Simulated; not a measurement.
# PrWCl2: what a guessed cell relaxes into, part 2 of 2

Aim: relax a trial structure of PrWCl2 and see where it ends.

DFT PBE, scalar-relativistic, plane waves, PAW; 4f electrons in the core of a trivalent norm-conserving potential.

**4. Final relaxation**

The end of the coarse run is made exact in the group found at a tolerance of 0.06 Å and reduced to its primitive cell.

File input.yaml:

```yaml
crystal:
  lattice:
    - [4.5024123917, 0.0, 0.0]
    - [0.0, 4.5024123917, 0.0]
    - [0.0, 0.0, 4.2591225784]
  atoms:
    - { symbol: Pr, position: [0.0, 0.0, 0.0] }
    - { symbol: W, position: [0.5, 0.5, 0.0], spin: 2.49 }
    - { symbol: Cl, position: [0.5, 0.0, 0.5] }
    - { symbol: Cl, position: [0.0, 0.5, 0.5] }
basis:
  ecutwfc: 660
kpoints:
  mp_grid: { grid: [10, 10, 12] }
hamiltonian:
  xc: pbe
  pseudopotentials:
    kind: paw
    paw: { Pr: "pseudopotentials/pbe/nc/lanthanide_3plus/Pr.nc.paw" }
scf:
  occupations: { method: gaussian, width: 0.1 }
output:
  forces: true
  stress: true
  eigenvalues: true
  populations: true
  write_density: true
  write_potential: true
  elf: true
  volumetric_format: npy
magnetization:
  spin_polarized: true
relax:
  adjacent_minimum: "off"
  f_tol: 0.01
  max_steps: 80
  cell: { stress_tol: 0.05 }
```

Started as:

```
> dft run input.yaml --threads 1 --pin off --max-ram 2560MiB --backend cpu --events-out ev --progress --plain --runs-dir out
```

Standard output (excerpt; [...] marks lines left out):

```text
Warning: RAYON_NUM_THREADS=1 ignored (pool sized by the plan → 1); use --threads N
Pr: read from a norm-conserving record beside PAW files; such a site has no one-centre terms, and under a hybrid no exact exchange with its core (scaled_semilocal), whatever hamiltonian.pseudopotentials.frozen_core_exchange says
[...]
Pseudopotentials: kind: paw
Pseudopotential: Pr, nc, valence charge 11, recommended cutoff 653.07327 eV (normal), <dir>
Pseudopotential: W, paw, valence charge 14, recommended cutoff 420 eV (normal), W.paw
Pseudopotential: Cl, paw, valence charge 7, recommended cutoff 420 eV (normal), Cl.paw
Functional definition: PBE
[...]
Crystal: 4 atoms, lattice volume = 86.340 Å³
Basis set: ecut = 660 eV, 3285 PW (Γ), exchange–correlation on 80×80×72 points (8 copies of the dense FFT grid, shifted against one another)
[...]
  P = ⅓ Tr σ = -0.0021 GPa (-0.021 kbar)
--- Band table (eV; the first three rows and the last of 294) ---
[... band rows left out ...]
[...]
--- Relaxed structure (4 steps of the walk, 4 accepted, 1 SCFs on fresh bases) ---
  F+E_penalty+E_count = -13545.43974520 eV   max|allowed force component| = 1.440e-29 eV/Å   (the final SCF, on the basis selected at the relaxed cell)
  cell:  # Å, volume = 86.4906 Å³
    - [4.524175894764621, 3.923848147334527e-34, 0.0]
    - [3.923848147334527e-34, 4.524175894764621, 0.0]
    - [0.0, 0.0, 4.225612999432677]
  atoms:
    - { symbol: Pr, position: [-2.2590817175133637e-34, -1.3367347440907478e-36, 0.0] }
    - { symbol: W, position: [0.5, 0.5, 0.0] }
    - { symbol: Cl, position: [0.5, 9.357143208635234e-36, 0.5] }
    - { symbol: Cl, position: [1.2698980068862103e-34, 0.5, 0.5] }
--- Löwdin populations: 4 sites ---
  site symbol       q [e]    m [muB]
     0     Pr     10.7804    -0.0894
     1      W     13.6816     2.7944
     2     Cl      7.1713     0.0263
     3     Cl      7.1713     0.0263
  spilling = 0.005010 (of n_electrons = 39.000000)
```

Run time: 15 min. Hardware: 1 thread of Intel Xeon at 2.50GHz (Skylake/Cascade Lake), shared host; peak memory 1.1 GiB.

The steps of the relaxation:

| step | E - E(step 1) (eV/cell) | largest force component (eV/Å) | pressure (GPa) | volume (Å³) |
| --- | --- | --- | --- | --- |
| 1 | 0.0000 | 0.0000 | 0.35 | 86.34 |
| 2 | -0.0013 | 0.0000 | -0.42 | 87.04 |
| 3 | -0.0027 | 0.0000 | -0.05 | 86.59 |
| 4 | -0.0028 | 0.0000 | 0.00 | 86.49 |
| 5 | -0.0028 | 0.0000 | 0.00 | 86.49 |

Step 1 is the start. Step 5 repeats the geometry before it on a plane-wave basis chosen anew for that cell, so its energy need not be comparable with the rows above.

|  | before | after | change |
| --- | --- | --- | --- |
| a (Å) | 4.502 | 4.524 | +0.5 % |
| b (Å) | 4.502 | 4.524 | +0.5 % |
| c (Å) | 4.259 | 4.226 | -0.8 % |
| volume (Å³/atom) | 21.58 | 21.62 | +0.2 % |
| shortest distance (Å) | 3.099 | 3.095 | -0.1 % |
| space group (0.01 Å) | P4/mmm | P4/mmm | same |

Forces and stress were held to the start's 16 operations: a distortion of lower symmetry was not tested.

By site:

| atom | moment in the atom's sphere (μB) | Löwdin electrons |
| --- | --- | --- |
| Pr1 | -0.05 | 10.78 |
| W2 | 2.20 | 13.68 |
| Cl3 | 0.06 | 7.17 |
| Cl4 | 0.06 | 7.17 |

The Löwdin counts miss 0.20 of the 39 electrons, which the atomic orbitals do not span, so they are no charges.

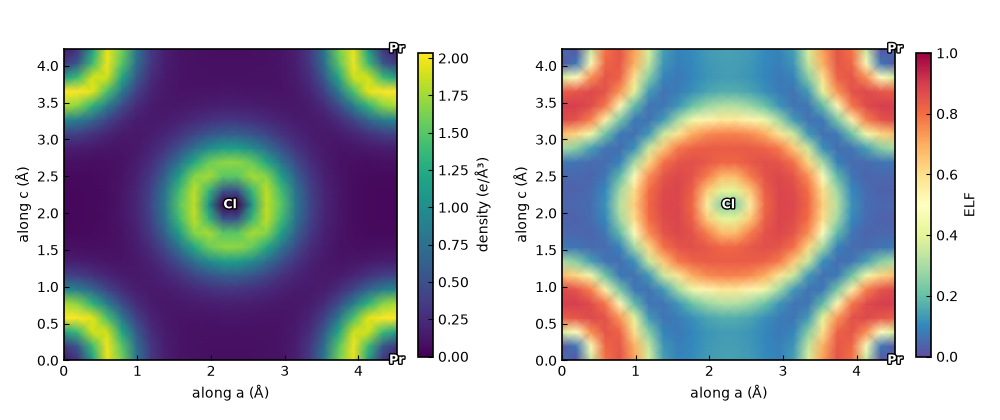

Density (left) and ELF (right) in a lattice plane of the grid's cell (edges 4.52 and 4.23 Å, at 0.000 of the third edge), which holds Pr and Cl. Only atoms in the plane are labelled. Both are smooth fields of the valence electrons: close to the nuclei they are not physical.

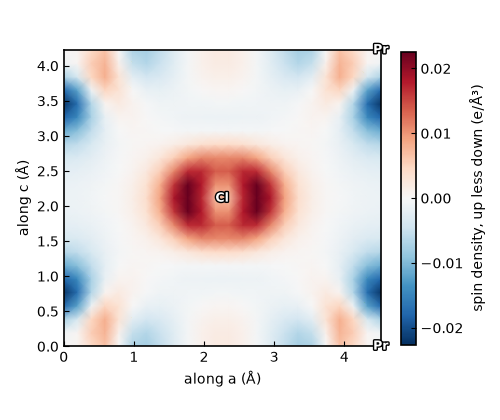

Spin density in a lattice plane of the grid's cell (edges 4.52 and 4.23 Å, at 0.000 of the third edge), which holds Pr and Cl.

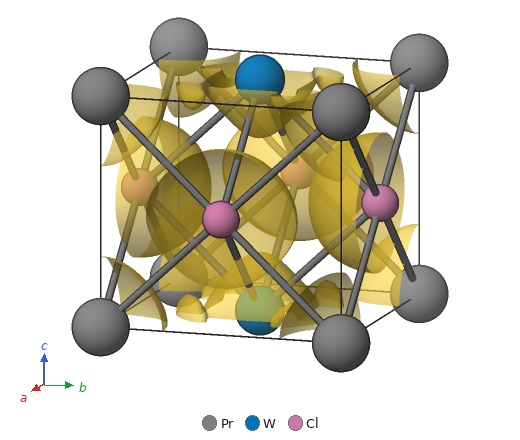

Surface of ELF = 0.42, drawn in one cell.

The highest ELF values outside the cores: 0.88 in the shell around Cl, 0.7 Å from Cl; 0.48 on the W–Pr line, 1.4 Å from W.

**5. A further run, with the input changed**

File input.yaml:

```yaml
crystal:
  lattice:
    - [4.5241758948, 0.0, 0.0]
    - [0.0, 4.5241758948, 0.0]
    - [0.0, 0.0, 4.2256129994]
  atoms:
    - { symbol: Pr, position: [0.0, 0.0, 0.0] }
    - { symbol: W, position: [0.5, 0.5, 0.0], spin: 2.49 }
    - { symbol: Cl, position: [0.5, 0.0, 0.5] }
    - { symbol: Cl, position: [0.0, 0.5, 0.5] }
basis:
  xc_grid: 1
kpoints:
  mp_grid: { grid: [10, 10, 12] }
hamiltonian:
  xc: pbe
  pseudopotentials:
    kind: paw
    paw: { Pr: "pseudopotentials/pbe/nc/lanthanide_3plus/Pr.nc.paw" }
  hubbard: { sites: [{ species: Pr, l: f, u_eff: 4.0 }], double_counting: fll }
scf:
  occupations: { method: gaussian, width: 0.1 }
  initial_density: { chi_scale: 0.3 }
output:
  forces: true
  eigenvalues: true
  stress: true
magnetization:
  spin_polarized: true
```

Started as:

```
> dft run input.yaml --threads 1 --pin off --max-ram 2560MiB --backend cpu --events-out ev --progress --plain --runs-dir out
```

Standard output:

```text
Error: inconsistent input (hamiltonian.hubbard.sites[].l, hamiltonian.hubbard.sites[].shell): hamiltonian.hubbard: the Pr pseudopotential carries no l=3 pseudo-atomic shell — pick an l its table provides
```

It took 0.43 s on 1 thread of Intel Xeon at 2.50GHz (Skylake/Cascade Lake), shared host; peak memory 0.088 GiB.

**6. What went wrong**

The program refused the input before any cycle. The line that matters: «inconsistent input (hamiltonian.hubbard.sites[].l, hamiltonian.hubbard.sites[].shell): hamiltonian.hubbard: the Pr pseudopotential carries no l=3 pseudo-atomic shell — pick an l its table provides»

The suspect setting: hamiltonian.hubbard.sites is [{species: Pr, l: f, u_eff: 4.0}]. The Hubbard term names a species or shell that the system's potentials don't have.

Remedy: delete hamiltonian.hubbard.sites.

**7. What came out**

What follows sums up all 2 parts. Changes of volume or cell count from the first structure of part 1.

| quantity | value |
| --- | --- |
| symmetry at the end (tolerance 0.05 Å) | space group P4/mmm (No. 123) |
| conventional cell | a = 4.524 Å, b = 4.524 Å, c = 4.226 Å, α = 90.00°, β = 90.00°, γ = 90.00° |
| volume | 21.62 Å³/atom |
| energy over the elements (uncorrected; H, N, O, F and Cl as molecules) | +0.21 eV/atom |
| gap on the mesh | none (metal) |
| total moment | 2.82 μB/cell |

In words: The space group P4/mmm (No. 123) is kept, and the volume per atom shrinks by 19.5 % from the first guess. With a positive formation energy it can't be a ground state. No finished test with a distortion of lower symmetry is shown, so the end may be a saddle point. The runs treat Pr, W without spin-orbit coupling. An odd count of electrons in a cell without spin polarisation forces a partly filled band, so those cells are metals by count; spin or a larger cell could change that. The lanthanide's 4f electrons sit in the core of its potential, so it is trivalent by construction and shows no f bands or moments. Other magnetic orders were not searched.
